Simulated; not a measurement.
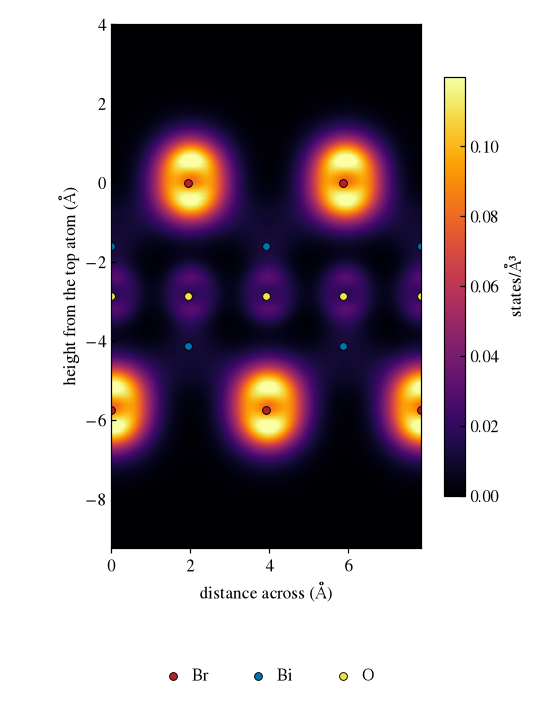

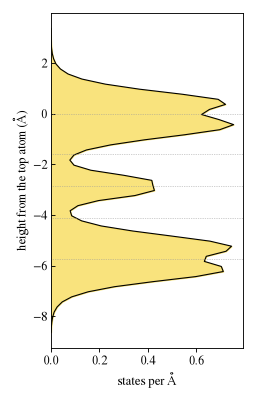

Density of all states between −1.85 and −1.50 eV (zero: the middle of the gap) of monolayer BiBrO: side view, averaged along the second cell vector, and the full density summed over planes, the part near the nuclei included (dotted lines mark the atomic planes).

The first picture shows the smooth PAW orbitals' density alone; the shares below count all of it.

Level of theory: DFT PBE+D3(BJ), scalar-relativistic, plane waves, PAW. Cutoff 420 eV, 18 × 18 k-points, Gaussian smearing 0.05 eV, dipole correction. No spin polarisation. Spin–orbit coupling is left out; with Bi it can shift levels and gaps. The run warns that the functional's potential is rough in the thin density of the vacuum, where the tip is; weak contrasts and barriers may feel it.

### How is this energy window spread over the atomic planes?

The window holds 3.6 states per cell. Shares by plane (space cut midway between planes), top to bottom: Br 36 %, Bi 8 %, O (2 atoms) 12 %, Bi 8 %, Br 36 %; the outer planes' shares include the vacuum, and density in a gap between layers is shared out between the planes on either side. The outer planes of both faces hold more than their share.

Timing: 3 timed runs behind this (inputs of 6 atoms) took 21 s to 2.1 min of wall time each, on one thread of Arm Neoverse V2. For example: PBE+D3(BJ) relaxation, 21 s. Launch command: `dft run input.yaml --threads 1 --pin off --max-ram 2211MiB --backend cpu --events-out ev --progress --plain --runs-dir out`. The hosts were shared, and the program was a development build.
